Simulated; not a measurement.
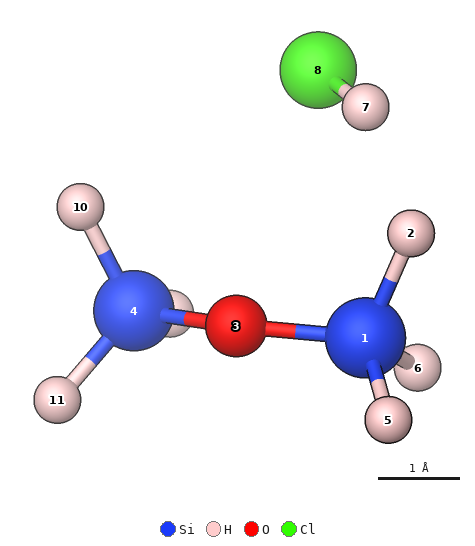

**Figure 1.** The starting structure (ball-and-stick view, seen at a tilt; atoms are numbered from 1 in the order of the input). Bond lengths as drawn: Cl–H 1.28 Å, H–Si 1.48 to 1.49 Å and O–Si 1.63 to 1.64 Å.

# Nudged elastic band, with input and output: Si₂H₇ClO

- system: Si₂H₇ClO
- method: RKS PBE0-D4/def2-SVP

Some settings of this run were made unusual or wrong on purpose. Figures and captions count atoms from 1; the log counts them from 0 in places.

## Input file
```yaml
crystal:
  periodic: [false, false, false]
  atoms:
    - {symbol: Si, position_ang: [-1.046943, 0.891723, -0.801064]}
    - {symbol: H, position_ang: [-0.026658, 1.936684, -1.112110]}
    - {symbol: O, position_ang: [-0.308944, -0.546687, -0.619569]}
    - {symbol: Si, position_ang: [0.261409, -1.702389, 0.392867]}
    - {symbol: H, position_ang: [-1.996651, 0.816634, -1.936798]}
    - {symbol: H, position_ang: [-1.760128, 1.286854, 0.440699]}
    - {symbol: H, position_ang: [1.522441, 1.954321, 0.246163]}
    - {symbol: Cl, position_ang: [2.074182, 1.534328, 1.326047]}
    - {symbol: H, position_ang: [-0.081212, -1.367863, 1.798973]}
    - {symbol: H, position_ang: [1.732080, -1.808589, 0.239553]}
    - {symbol: H, position_ang: [-0.369679, -2.994916, 0.025139]}
basis:
  gaussian: {orbitals: def2-SVP}
hamiltonian: {xc: pbe0, dispersion: d4}
neb:
  images: 5
  climbing: true
  max_iterations: 30
  initial_path: idpp
  f_tol: 2.0
  final_atoms:
    - {symbol: Si, position_ang: [-1.254932, 0.994735, 0.543133]}
    - {symbol: H, position_ang: [1.265731, 0.844187, -2.107652]}
    - {symbol: O, position_ang: [-0.728400, -0.528080, 0.410826]}
    - {symbol: Si, position_ang: [0.499327, -1.599449, 0.216576]}
    - {symbol: H, position_ang: [-1.626037, 1.528696, -0.784434]}
    - {symbol: H, position_ang: [-2.384127, 1.033851, 1.494280]}
    - {symbol: H, position_ang: [1.430807, 1.304416, -1.542936]}
    - {symbol: Cl, position_ang: [0.231113, 2.197723, 1.292800]}
    - {symbol: H, position_ang: [0.180288, -2.809839, 1.011172]}
    - {symbol: H, position_ang: [1.775486, -1.005219, 0.684698]}
    - {symbol: H, position_ang: [0.610643, -1.960920, -1.218563]}
```

Hardware: 4 threads of AMD EPYC, 180 GiB of memory available, shared host.

Launched with:
```bash
dft run in.yaml --threads 4 --pin off --events-out ev --progress --plain --max-ram 9574MiB
```

## Log
```
Functional definition: PBE0
  name "PBE0"
  cite "Adamo & Barone, J. Chem. Phys. 110, 6158 (1999) doi:10.1063/1.478522"
  cite "Perdew, Burke & Ernzerhof, Phys. Rev. Lett. 77, 3865 (1996) doi:10.1103/PhysRevLett.77.3865"
  parent pbe
  parameter a = 0.25
  parameter kappa = 0.804
  parameter beta = 0.06672455060314922
  exchange = (1 - a)*pbe_x(kappa = kappa, mu = beta*pi^2/3) + a*exact_x
  correlation = pbe_c(beta = beta)
1041 factors; integrals over basis functions are off by at most 4.8e-4 eV
mean field evaluation 1: about -30413.5022 eV, gradient 4.4e1 eV
mean field evaluation 2: about -30406.7965 eV, gradient 7.4e1 eV
mean field evaluation 4: about -30416.9098 eV, gradient 1.3e0 eV
mean field evaluation 8: about -30416.9122 eV, gradient 7.3e-3 eV
mean field -30416.91219452 eV, -1117.8009058249 hartree, gradient 5.0e-5 eV, S^2 0.000000; 0 other end points of the search recorded, 0 dependent functions left out
the calculation of the forces begins
reference -30416.91222446 eV, -1117.8009069253 hartree; 30, 30 occupied and 73, 73 virtual orbitals, 1041 factors
1045 factors; integrals over basis functions are off by at most 5.8e-4 eV
mean field evaluation 16: about -30417.6232 eV, gradient 4.6e0 eV
mean field -30417.67257238 eV, -1117.8288491958 hartree, gradient 9.9e-6 eV, S^2 0.000000; 0 other end points of the search recorded, 0 dependent functions left out
[... from here on the field's lines of each further geometry are left out, up to the last ...]
NEB iter   1: max|band force component| = 3.895e0 eV/Å  barrier→ = 4.6041 eV  barrier← = 5.3776 eV  Δτ_max = 0.2000 Å  (174 SCF iters)
NEB iter   2: max|band force component| = 3.095e0 eV/Å  barrier→ = 3.0776 eV  barrier← = 3.8511 eV  Δτ_max = 0.2000 Å  (140 SCF iters)
NEB iter   3: max|band force component| = 8.061e0 eV/Å  barrier→ = 1.4442 eV  barrier← = 2.2177 eV  Δτ_max = 0.1005 Å  (133 SCF iters)
the calculation of the forces begins
reference -30417.65081348 eV, -1117.8280495712 hartree; 30, 30 occupied and 73, 73 virtual orbitals, 1045 factors
1041 factors; integrals over basis functions are off by at most 1.6e-3 eV
mean field -30415.80037157 eV, -1117.7600470852 hartree, gradient 2.1e-5 eV, S^2 0.000000; 1 other end points of the search recorded, 0 dependent functions left out
the calculation of the forces begins
reference -30415.80039987 eV, -1117.7600481254 hartree; 30, 30 occupied and 73, 73 virtual orbitals, 1041 factors
NEB iter   4: max|band force component| = 1.855e0 eV/Å  barrier→ = 1.0880 eV  barrier← = 1.8616 eV  CI = image 3  Δτ_max = 0.0000 Å  (252 SCF iters)
```

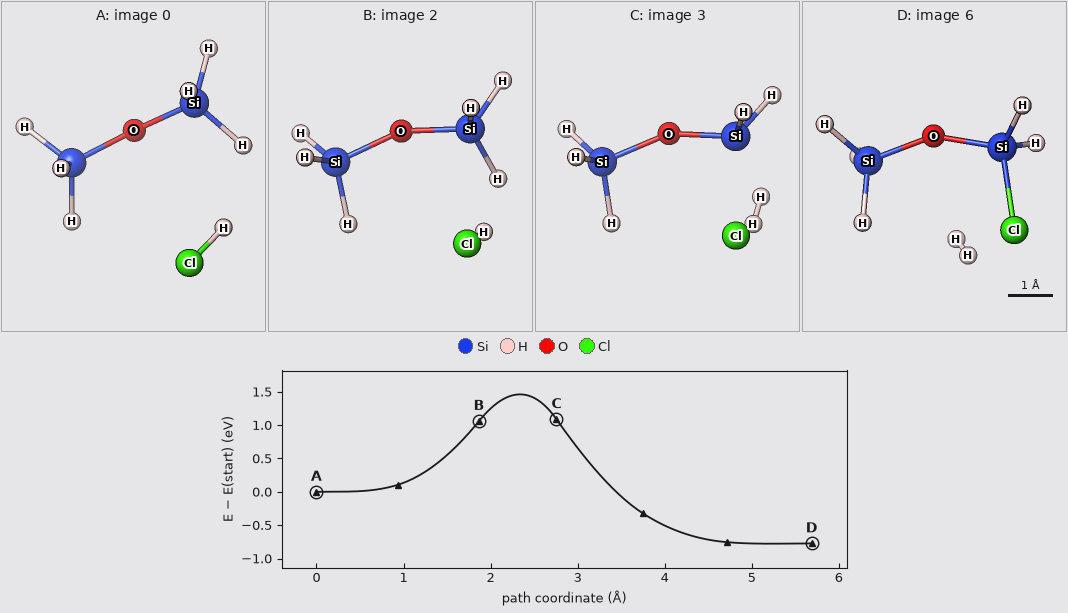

**Figure 2.** Images of the last band (counted from 0; ball-and-stick, seen at a tilt) above the energy along the path; the line is a cubic interpolation that uses the forces. The highest image is number 3, 1.088 eV above the start and 1.862 eV above the end (the climbing image); the end lies 0.774 eV below the start. The path is 5.69 Å long. The band converged in 4 iterations. The end points carry forces over 0.1 eV/Å, so they aren't fully relaxed minima and the barriers are approximate.

```
Total energy: -30416.02882833 eV, -1117.7684427163 hartree
Atom 0 at    -0.869886     1.054357    -0.190187 Å, force     0.500580     1.033134     1.643769 eV/Å
Atom 1 at     0.691166     1.414977    -1.565092 Å, force     0.027829    -0.175219    -1.174007 eV/Å
Atom 2 at    -0.588794    -0.520966    -0.107940 Å, force    -0.294801    -0.744127    -0.477528 eV/Å
Atom 3 at     0.284125    -1.799486     0.498863 Å, force     0.252909     0.241325     0.116621 eV/Å
Atom 4 at    -1.725358     1.341189    -1.425530 Å, force     1.131679     0.233278     0.145692 eV/Å
Atom 5 at    -1.726947     1.534825     0.915212 Å, force    -0.109315     0.085295     0.171073 eV/Å
Atom 6 at     1.225543     1.531119    -1.015930 Å, force    -0.104558    -0.098894    -0.497665 eV/Å
Atom 7 at     1.131404     1.839648     0.932442 Å, force    -1.635395    -0.212405    -0.011891 eV/Å
Atom 8 at    -0.021568    -1.931473     1.952256 Å, force     0.078516    -0.091260    -0.020493 eV/Å
Atom 9 at     1.698231    -1.429489     0.241032 Å, force     0.188651    -0.261046     0.112168 eV/Å
Atom 10 at    -0.098019    -3.034600    -0.235226 Å, force    -0.036095    -0.010081    -0.007739 eV/Å
Dipole moment:    -0.269129    -0.262242    -0.304016 e Å
```

## The last band as extended XYZ (Å, eV, eV/Å)
```
11
Properties=species:S:1:pos:R:3:forces:R:3 image=0 energy=-30417.11683
Si   -1.0469    0.8917   -0.8011   -0.2555   0.5307  -0.1263
H    -0.0267    1.9367   -1.1121    0.0726   0.1213  -0.0235
O    -0.3089   -0.5467   -0.6196    0.0710  -0.1254  -0.3124
Si    0.2614   -1.7024    0.3929    0.2559  -0.4204   0.3255
H    -1.9967    0.8166   -1.9368   -0.1017   0.0258  -0.1014
H    -1.7601    1.2869    0.4407   -0.0774   0.0549   0.1219
H     1.5224    1.9543    0.2462   -0.0612   0.0623  -0.1769
Cl    2.0742    1.5343    1.3260    0.0323  -0.0935   0.1511
H    -0.0812   -1.3679    1.7990   -0.0329   0.0209   0.1509
H     1.7321   -1.8086    0.2396    0.1423  -0.0368   0.0036
H    -0.3697   -2.9949    0.0251   -0.0453  -0.1396  -0.0125
11
Properties=species:S:1:pos:R:3:forces:R:3 image=1 energy=-30417.01301
Si   -1.0288    0.9700   -0.6700   -0.3455   0.1076  -0.3773
H     0.1113    1.7529   -1.2828   -0.2337   0.1992   0.3804
O    -0.4679   -0.5474   -0.4357   -0.0099  -0.3031   0.0584
Si    0.2720   -1.7402    0.4325    0.1780  -0.1488  -0.0913
H    -2.0761    0.9849   -1.7290   -0.0703  -0.0969  -0.0465
H    -1.6870    1.4457    0.5912    0.3727   0.2856  -0.1331
H     1.5729    1.7115   -0.1037    0.1661   0.0517   0.7936
Cl    1.8006    1.7562    1.1926   -0.0552  -0.0722  -0.6813
H    -0.1156   -1.7205    1.8738   -0.0513   0.0621  -0.0166
H     1.7486   -1.5762    0.3136    0.0473  -0.0383   0.0436
H    -0.1301   -3.0369   -0.1825    0.0020  -0.0470   0.0701
11
Properties=species:S:1:pos:R:3:forces:R:3 image=2 energy=-30416.05458
Si   -0.8947    1.0202   -0.4917   -0.8105   0.5460  -0.4586
H     0.3468    1.4858   -1.3832   -1.0688   0.0497   0.5739
O    -0.5874   -0.5435   -0.1992   -0.0318  -1.1518   0.1824
Si    0.2739   -1.7996    0.4729    0.0854   0.5850  -0.4945
H    -1.9022    1.2694   -1.5425   -0.4236  -0.2488  -0.3229
H    -1.6861    1.4947    0.7793    1.1720   0.2709  -0.8390
H     1.4034    1.6720   -0.4122    0.1108   0.0822   0.3332
Cl    1.4338    1.8186    0.8900    0.8585   0.1983   0.7345
H    -0.0439   -1.9752    1.9178    0.0036   0.0085   0.0125
H     1.6979   -1.4018    0.2571    0.1153  -0.2999   0.1979
H    -0.0414   -3.0406   -0.2885   -0.0109  -0.0401   0.0806
11
Properties=species:S:1:pos:R:3:forces:R:3 image=3 energy=-30416.02880
Si   -0.8699    1.0544   -0.1902    0.5006   1.0331   1.6438
H     0.6912    1.4150   -1.5651    0.0278  -0.1752  -1.1740
O    -0.5888   -0.5210   -0.1079   -0.2948  -0.7441  -0.4775
Si    0.2841   -1.7995    0.4989    0.2529   0.2413   0.1166
H    -1.7254    1.3412   -1.4255    1.1317   0.2333   0.1457
H    -1.7269    1.5348    0.9152   -0.1093   0.0853   0.1711
H     1.2255    1.5311   -1.0159   -0.1046  -0.0989  -0.4977
Cl    1.1314    1.8396    0.9324   -1.6354  -0.2124  -0.0119
H    -0.0216   -1.9315    1.9523    0.0785  -0.0913  -0.0205
H     1.6982   -1.4295    0.2410    0.1887  -0.2610   0.1122
H    -0.0980   -3.0346   -0.2352   -0.0361  -0.0101  -0.0077
11
Properties=species:S:1:pos:R:3:forces:R:3 image=4 energy=-30417.43659
Si   -0.9685    1.1496    0.0582    1.1229   0.8226   0.9185
H     0.8920    0.9734   -1.9487   -0.0321  -0.1994  -0.4825
O    -0.6820   -0.4386    0.1513   -0.2784  -0.3280  -0.3638
Si    0.2725   -1.7280    0.5575    0.0987   0.0399   0.2351
H    -1.5476    1.4514   -1.2925    0.5532   0.2548   0.1583
H    -1.9076    1.6070    1.1054   -0.1100   0.0406   0.0555
H     1.4011    1.2074   -1.4430    0.1318   0.0165  -0.0323
Cl    0.9451    2.0351    0.7770   -1.6313  -0.3165  -0.5346
H     0.0147   -1.9793    2.0031    0.1213  -0.2124   0.0178
H     1.7026   -1.3930    0.3183    0.0543  -0.0410   0.0153
H    -0.1224   -2.8848   -0.2868   -0.0304  -0.0770   0.0128
11
Properties=species:S:1:pos:R:3:forces:R:3 image=5 energy=-30417.87161
Si   -0.9669    1.2744    0.2180   -0.0863   0.2580  -0.0249
H     0.9883    0.4300   -2.2658   -0.1054  -0.1745  -0.2205
O    -0.7310   -0.3163    0.4653   -0.1538  -0.1925  -0.0387
Si    0.2406   -1.6426    0.6570    0.0645  -0.1487   0.1163
H    -1.5082    1.4884   -1.1536    0.1478   0.0830   0.0526
H    -1.8735    1.8469    1.2426   -0.0630  -0.0491   0.0247
H     1.4489    0.8146   -1.8082    0.1100   0.1001   0.1124
Cl    0.8517    2.2207    0.4790    0.0472   0.1886  -0.0263
H    -0.0158   -2.1777    2.0233    0.0522  -0.0946   0.0027
H     1.6788   -1.2772    0.5139    0.0050   0.0337   0.0021
H    -0.1131   -2.6612   -0.3716   -0.0183  -0.0041  -0.0004
11
Properties=species:S:1:pos:R:3:forces:R:3 image=6 energy=-30417.89036
Si   -0.9305    1.3701    0.3409   -0.2979   0.6169  -0.1434
H     0.9101   -0.1593   -2.4297   -0.2457  -0.3959  -0.2364
O    -0.7010   -0.1961    0.6696   -0.2597  -0.1547   0.1547
Si    0.2648   -1.5227    0.6825    0.3017  -0.5238   0.0156
H    -1.4824    1.5353   -1.0205   -0.0738   0.0258  -0.1304
H    -1.8099    1.9558    1.3729   -0.0975   0.0653   0.0857
H     1.2645    0.4037   -2.0899    0.2432   0.4074   0.2562
Cl    0.8575    2.3785    0.4027    0.2892   0.1231  -0.0011
H    -0.0721   -2.3222    1.8847   -0.0076  -0.0983   0.1088
H     1.6910   -1.1165    0.7249    0.1524   0.0334   0.0053
H     0.0080   -2.3266   -0.5383   -0.0044  -0.0993  -0.1152
```

## What the run reported

```tsv
quantity	value
outcome	converged
highest image above the start	1.088 eV
highest image above the end	1.862 eV
dipole moment (one image of the band)	2.32 D
wall time	91 s (CPU time 3.8 min)
peak memory	0.56 GiB
```

## Diagnosis

This input holds a deliberate fault: tolerance too loose. The run converged all the same; its numbers are those of the faulty input and shouldn't be used.
